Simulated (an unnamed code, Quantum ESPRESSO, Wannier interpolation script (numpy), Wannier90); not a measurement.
# Spin Hall response of CdAu, part 2 of 2

How well does CdAu turn a charge current into a spin current?

Quantum ESPRESSO and Wannier90; PBE, plane waves, spinors with spin–orbit coupling; Wannier interpolation.

So far. Step 2 (The state with spin–orbit coupling): The run, held to time reversal, converged; its Fermi energy lies at 17.64 eV on this program's zero.

## 7. Check of the interpolation

Level of this step: PBE plane-wave DFT on spinors with spin-orbit coupling, PseudoDojo norm-conserving fully relativistic potentials; Wannier interpolation (Wannier90).

Before any sum the model is held against the path.

w.win

```
(the same file with)
geninterp = true
```

Started as:

```bash
$ OMP_NUM_THREADS=1 postw90.x w > geninterp.out
```

The program printed:

```text
[excerpt: banners, tables of k-points and intermediate centres left out]
                                    SYSTEM
                                    ------
                              Lattice Vectors (Ang)
                    a_1     3.090332   0.000000   0.000000
                    a_2    -1.545166   2.676306   0.000000
                    a_3     0.000000   0.000000   4.601282
                   Unit Cell Volume:      38.05571  (Ang^3)
                        Reciprocal-Space Vectors (Ang^-1)
                    b_1     2.033175   1.173854  -0.000000
                    b_2     0.000000   2.347708   0.000000
                    b_3     0.000000  -0.000000   1.365529
 *----------------------------------------------------------------------------*
 |   Site       Fractional Coordinate          Cartesian Coordinate (Ang)     |
 +----------------------------------------------------------------------------+
 | cd   1   0.00000   0.00000   0.00000   |    0.00000   0.00000   0.00000    |
 | au   1   0.33333   0.66667   0.50000   |   -0.00000   1.78420   2.30064    |
 *----------------------------------------------------------------------------*
 *-------------------------------- POSTW90 -----------------------------------*
 |  Number of Wannier Functions               :                36             |
 |  Number of electrons per state             :                 1             |
 |  Scissor shift applied to conduction bands :             0.000             |
 |  Number of valence bands                   :       not defined             |
 |  Fermi energy (eV)                         :             0.000             |
 |  Output verbosity (1=low, 5=high)          :                 1             |
 |  Timing Level (1=low, 5=high)              :                 1             |
[... cut ...]
 *----------------------------------------------------------------------------*
 *----------------------------------------------------------------------------*
 *------------------------Generic Band Interpolation--------------------------*
 |  Compute Properties at given k-points      :                 T             |
 |  Calculate band gradients                  :                 F             |
 |  Write data into a single file             :                 T             |
 *----------------------------------------------------------------------------*
 *---------------------------------- K-MESH ----------------------------------*
 +----------------------------------------------------------------------------+
 |                    Distance to Nearest-Neighbour Shells                    |
 |                    ------------------------------------                    |
 |          Shell             Distance (Ang^-1)          Multiplicity         |
 |          -----             -----------------          ------------         |
 +----------------------------------------------------------------------------+
 | The b-vectors are chosen automatically                                     |
 | The following shells are used:                       1,  2                 |
 +----------------------------------------------------------------------------+
 |                        Shell   # Nearest-Neighbours                        |
 |                        -----   --------------------                        |
 |                          1               2                                 |
 |                          2               6                                 |
 +----------------------------------------------------------------------------+
 | Completeness relation is fully satisfied [Eq. (B1), PRB 56, 12847 (1997)]  |
 +----------------------------------------------------------------------------+
 |                  b_k Vectors (Ang^-1) and Weights (Ang^2)                  |
 |                  ----------------------------------------                  |
 |            No.         b_k(x)      b_k(y)      b_k(z)        w_b           |
 |            ---        --------------------------------     --------        |
 +----------------------------------------------------------------------------+
 |                           b_k Directions (Ang^-1)                          |
 |                           -----------------------                          |
 |            No.           x           y           z                         |
 |            ---        --------------------------------                     |
 +----------------------------------------------------------------------------+
 Reading restart information from file w.chk :
 written on   at 01:07:21 ... done
 *---------------------------------------------------------------------------*
 |                      Generic Band Interpolation routines                  |
 *---------------------------------------------------------------------------*
 |                                All done.                                  |
 *---------------------------------------------------------------------------*
 *===========================================================================*
 *===========================================================================*
 All done: postw90 exiting
```

Wannier model against the run's bands. Electronic bands along the path, in eV, zero at the Fermi level; # counts the bands kept:

| point | #11 | #12 | #13 | #14 | #15 | #16 | #17 | #18 |
| --- | --- | --- | --- | --- | --- | --- | --- | --- |
| Γ | -2.89 | -2.89 | -1.16 | -1.16 | 2.03 | 2.03 | 14.81 | 14.81 |
| M | -2.26 | -2.26 | -0.44 | -0.44 | 5.14 | 5.14 | 5.74 | 5.74 |
| K | 0.05 | 0.14 | 0.66 | 0.76 | 1.07 | 1.23 | 7.56 | 8.24 |
| Γ | -2.89 | -2.89 | -1.16 | -1.16 | 2.03 | 2.03 | 14.81 | 14.81 |
| A | -3.39 | -3.38 | -2.92 | -2.91 | 12.27 | 12.27 | 12.46 | 12.46 |
| L | -1.60 | -1.59 | -0.42 | -0.41 | 1.50 | 1.50 | 2.02 | 2.03 |

The same for DFT:

| point | #11 | #12 | #13 | #14 | #15 | #16 | #17 | #18 |
| --- | --- | --- | --- | --- | --- | --- | --- | --- |
| Γ | -2.89 | -2.89 | -1.16 | -1.16 | 2.03 | 2.03 | 13.11 | 13.11 |
| M | -2.25 | -2.25 | -0.35 | -0.35 | 4.69 | 4.69 | 5.57 | 5.57 |
| K | -0.08 | -0.02 | 0.46 | 0.57 | 0.82 | 0.96 | 6.79 | 7.22 |
| Γ | -2.89 | -2.89 | -1.16 | -1.16 | 2.03 | 2.03 | 13.11 | 13.11 |
| A | -3.40 | -3.40 | -2.91 | -2.91 | 9.97 | 9.97 | 11.07 | 11.07 |
| L | -1.49 | -1.49 | -0.45 | -0.45 | 1.48 | 1.48 | 2.02 | 2.02 |

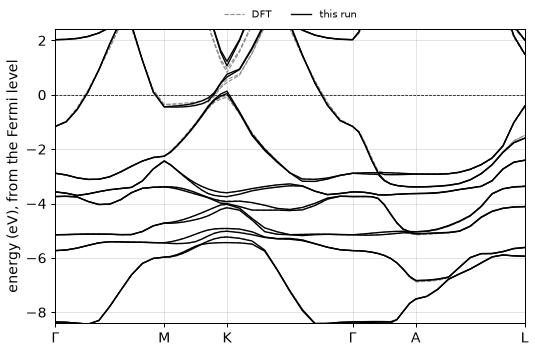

Electronic bands along the path; dashed: DFT.

This step gave:

```yaml
miss_along_the_path_near_the_fermi_energy_r_m_s: 0.0766 eV
miss_along_the_path_near_the_fermi_energy_largest: 0.3216 eV
```

## 8. Sums over the zone

Now the model is summed over the zone. Several meshes show the convergence; the finer ones use the symmetry of the state to skip equivalent points.

A script takes Wannier90's subspace and gauge as they are, with no iterations of its own, and reads the exact spin matrices. Pairs of states closer than 0.02 eV are damped in the spin and orbital sums (the key broadening serves the optics alone). Meshes are rounded to multiples of the Wannier mesh, and the results are averaged over the point group, which imposes its zeros and equalities. The key l_leaves_out drops the listed p shells from the orbital operator. 

berry.in

```
seed = w
model = wannier90
reduce_mesh = true
fermi_energy = 17.64349
temperature = 300
threads = 4
electrons = 23
meshes = 30 30 18  60 60 36  95 95 57
outer_window = 7.72 52.72
frozen_window = 7.72 20.64
l_leaves_out = 2 5  # p shells of the metals
broadening = 0.2
plane = -0.5 -0.5 -0.0  1 0 0  0 1 0
plane_points = 61
node_window = 0.2
node_mesh = 14
```

Started as:

```bash
$ python berry.py berry.in
```

The program printed:

```text
Wannier interpolation of Berry-phase quantities

 bands 74, functions 36, k-points 75 (5 5 3), neighbours 8
 states in the outer window: 68 to 73; frozen: 24 to 26
 subspace: Omega_I = 26.5308 A^2 [...]; least singular value of the projections 2.14e-01; [...]; share on the trial orbitals 0.9890
 total spread 33.8376 A^2
   n      centre (A)                     spread (A^2)
   1    0.6943    0.3173   -0.0199     1.0698
   2    0.6944    0.3177   -0.0173     1.0700
   3   -0.0017    0.0626    0.5546     1.0972
   4   -0.0018    0.0565    0.5540     1.0945
   5   -0.6832    0.3450   -0.0207     1.0587
   6   -0.6832    0.3457   -0.0180     1.0588
[...]
sums are averaged over 24 operations of the point group (12 with time reversal)
 Fermi level of the model for 23 electrons at 300 K: 17.6032 eV (-40 meV from the typed one)
 model ready after 5 s

 anomalous Hall conductivity at the Fermi level (S/cm)
   mesh            T = 0: yz          zx          xy    |  T: yz          zx          xy       seconds   points summed
   30   30   18          0.0         0.0         0.0  |         0.0         0.0         0.0       9.2     16200
   60   60   36          0.0         0.0         0.0  |         0.0         0.0         0.0       5.9      9975
   95   95   57          0.0         0.0         0.0  |         0.0         0.0         0.0      17.1     30000
 mesh 30 30 18: spin Hall z:xy x:yz y:zx     580.9     190.5      82.3; orbital     391.2      42.4       3.3; Nernst   0.000   0.000   0.000
 mesh 60 60 36: spin Hall z:xy x:yz y:zx     614.3     175.1      92.4; orbital     414.6      39.3     -33.0; Nernst   0.000   0.000   0.000
 mesh 95 95 57: spin Hall z:xy x:yz y:zx     598.9     140.8      65.0; orbital     410.3      35.7     -26.3; Nernst   0.000   0.000   0.000
 largest part removed by the averaging on the shifted mesh 30 30 18 (noise of model and mesh): ahc 6, shc 51, ohc 8

 at the Fermi level, T = 300 K: states below 23.001, density of states 0.636 /eV a cell
[...]
plasma energies xx yy zz (eV):    8.154    8.154    9.058
[...]
spin Hall conductivity ((hbar/e) S/cm); rows current, columns field
   x         0.0        0.0        0.0
             0.0        0.0      140.8
             0.0      -65.0        0.0
   y         0.0        0.0     -140.8
             0.0        0.0        0.0
            65.0        0.0        0.0
   z         0.0      598.9        0.0
          -598.9        0.0        0.0
             0.0        0.0        0.0
 orbital (atom-centred) Hall conductivity ((hbar/e) S/cm); rows current, columns field
   x         0.0        0.0        0.0
             0.0        0.0       35.7
             0.0       26.3        0.0
   y         0.0        0.0      -35.7
             0.0        0.0        0.0
           -26.3        0.0        0.0
   z         0.0      410.3        0.0
          -410.3        0.0        0.0
             0.0        0.0        0.0
[...]
curvature map on 61 x 61 points: largest |Omega| x y z (A^2)       26.2       25.3      124.1

 touching points of neighbouring bands within 0.2 eV: 1 found (1 s; the search isn't exhaustive)
    k (fractional)              lower band  E-EF (eV)  Chern number
  -0.0007   0.3078  -0.2150       23      -0.165 line or unresolved

 done after 42 s
```

It took 42 s on 4 threads; peak memory 0.41 GiB.

The model misses the run's bands near the Fermi energy by more than 50 meV r.m.s. or 400 meV, so its sums are not taken as properties.

This step gave:

| Quantity | Value |
| --- | --- |
| least singular value of the projections | 0.2135 |
| miss along the path near the Fermi energy, r.m.s. | 0.0766 eV |
| miss along the path near the Fermi energy, largest | 0.3216 eV |

## 9. Spin Hall conductivity by postw90

postw90 gives one component by its own formula, as a check of size and sign.

w.win

```
(the same file with)
berry = true
berry_task = shc
shc_method = qiao
berry_kmesh = 20 20 12
shc_alpha = 2
shc_beta = 3
shc_gamma = 1
kubo_adpt_smr = false
kubo_smr_fixed_en_width = 0.02
fermi_energy_min = 16.6435
fermi_energy_max = 18.6435
fermi_energy_step = 0.1
```

Started as:

```bash
$ OMP_NUM_THREADS=1 mpirun -n 4 postw90.x w > shc.out
```

The program printed:

```text
[excerpt: banners, tables of k-points and intermediate centres left out]
                                    SYSTEM
                                    ------
                              Lattice Vectors (Ang)
                    a_1     3.090332   0.000000   0.000000
                    a_2    -1.545166   2.676306   0.000000
                    a_3     0.000000   0.000000   4.601282
                   Unit Cell Volume:      38.05571  (Ang^3)
                        Reciprocal-Space Vectors (Ang^-1)
                    b_1     2.033175   1.173854  -0.000000
                    b_2     0.000000   2.347708   0.000000
                    b_3     0.000000  -0.000000   1.365529
 *----------------------------------------------------------------------------*
 |   Site       Fractional Coordinate          Cartesian Coordinate (Ang)     |
 +----------------------------------------------------------------------------+
 | cd   1   0.00000   0.00000   0.00000   |    0.00000   0.00000   0.00000    |
 | au   1   0.33333   0.66667   0.50000   |   -0.00000   1.78420   2.30064    |
 *----------------------------------------------------------------------------*
 *-------------------------------- POSTW90 -----------------------------------*
 |  Number of Wannier Functions               :                36             |
 |  Number of electrons per state             :                 1             |
 |  Scissor shift applied to conduction bands :             0.000             |
 |  Number of valence bands                   :       not defined             |
 |  Fermi energy     :      21 steps from   16.643 to   18.643 eV             |
 |  Output verbosity (1=low, 5=high)          :                 1             |
 |  Timing Level (1=low, 5=high)              :                 1             |
[... cut ...]
 +----------------------------------------------------------------------------+
 | Completeness relation is fully satisfied [Eq. (B1), PRB 56, 12847 (1997)]  |
 +----------------------------------------------------------------------------+
 |                  b_k Vectors (Ang^-1) and Weights (Ang^2)                  |
 |                  ----------------------------------------                  |
 |            No.         b_k(x)      b_k(y)      b_k(z)        w_b           |
 |            ---        --------------------------------     --------        |
 +----------------------------------------------------------------------------+
 |                           b_k Directions (Ang^-1)                          |
 |                           -----------------------                          |
 |            No.           x           y           z                         |
 |            ---        --------------------------------                     |
 +----------------------------------------------------------------------------+
 Reading restart information from file w.chk :
 written on   at 01:07:21 ... done
 Reading overlaps from w.mmn in get_AA_R
 Reading spin matrices from w.spn in get_SS_R : Created
 Reading spin matrices from w.spn in get_SHC_R : Created
 Reading overlaps from w.mmn in get_SHC_R
 Properties calculated in module  b e r r y
   * Spin Hall Conductivity
     Qiao's SHC (Phys.Rev.B 98.214402)
     Fermi energy scan
 Calculation started
   k-points       wall      diff
 Interpolation grid: 20 20 12
 Using fixed smearing
       fixed smearing width    0.020 eV
 Output data files related to Spin Hall conductivity:
   * w-shc-fermiscan.dat
 All done: postw90 exiting
```

T = 0 K, mesh [20, 20, 12]. Spin Hall conductivity, x:yz against shift of the Fermi energy, zero at the Fermi energy typed for the model:

| shift of the Fermi energy (eV) | spin Hall conductivity, x:yz ((hbar/e) S/cm) |
| --- | --- |
| -1.000 | 57.3 |
| -0.900 | 370 |
| -0.800 | 223 |
| -0.700 | 368 |
| -0.600 | 78.4 |
| -0.500 | 489 |
| -0.400 | 170 |
| -0.300 | 24.9 |
| -0.200 | -55.6 |
| -0.100 | 178 |
| 0.000 | 397 |
| 0.100 | 292 |
| 0.200 | -4.4 |
| 0.300 | -36.5 |
| 0.400 | 31.5 |
| 0.500 | 76 |
| 0.600 | 68.6 |
| 0.700 | 36.7 |
| 0.800 | 123 |
| 0.900 | -205 |
| 1.000 | 228 |

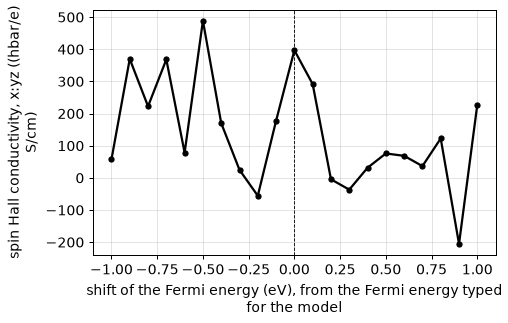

Spin Hall conductivity, x:yz, plotted against shift of the Fermi energy.

The scan is centred on the Fermi energy typed for the model. At zero temperature and on this coarse mesh it is a rough check.

## 10. Summary of results

| Property | Result |
| --- | --- |
| Hall conductivities | none obtained |

**Reading.** No Hall value is taken from this chain: the model missed its limits, as told above.

[Logs and program files are shortened in this print: banners, set-up blocks, solver, clock and traceback lines can be left out without a mark of their own.]

[Logs are printed without paths, hosts, clocks, repeated set-up lines and the standing remarks that a program may print on its own settings, such as how far it seeks lower states.]

[Hosts, paths, dates, database ids (printed as entryN), source tags and the programs' standing remarks are cut or masked in the printed files.]

[Where a cell is said to come from a database of computed structures, the database is the Materials Project.]

[Lattice constants of own cells that a recipe calls measured were typed without a cited source.]

[This study's Quantum ESPRESSO runs used version 7.5.]
